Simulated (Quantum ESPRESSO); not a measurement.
# Ag₂HgI₄ seen along its three axes

Ag₂HgI₄ in the tetragonal space group I4̄2m; a = 6.337 Å and c = 12.507 Å. Cell and atoms were relaxed with vdW-DF in Quantum ESPRESSO.

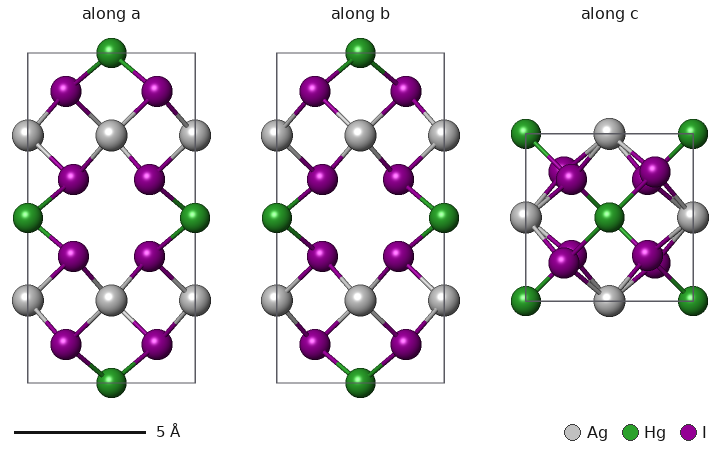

Down c the outline of the cell is a square, 6.34 Å on a side. The other two views show the cell's height c = 12.51 Å.

The structure is taken as given: this run doesn't tell whether it is the form that the compound takes at room conditions.

Run time: 18 min on 4 MPI ranks of Arm Neoverse V1, shared host (Quantum ESPRESSO's pw.x, cell relaxation, vdW-DF-cx, Ag2HgI4, 7 atoms, k-mesh 4×4×4, cutoff 612.3 eV).

[This study's Quantum ESPRESSO runs used version 7.5.]
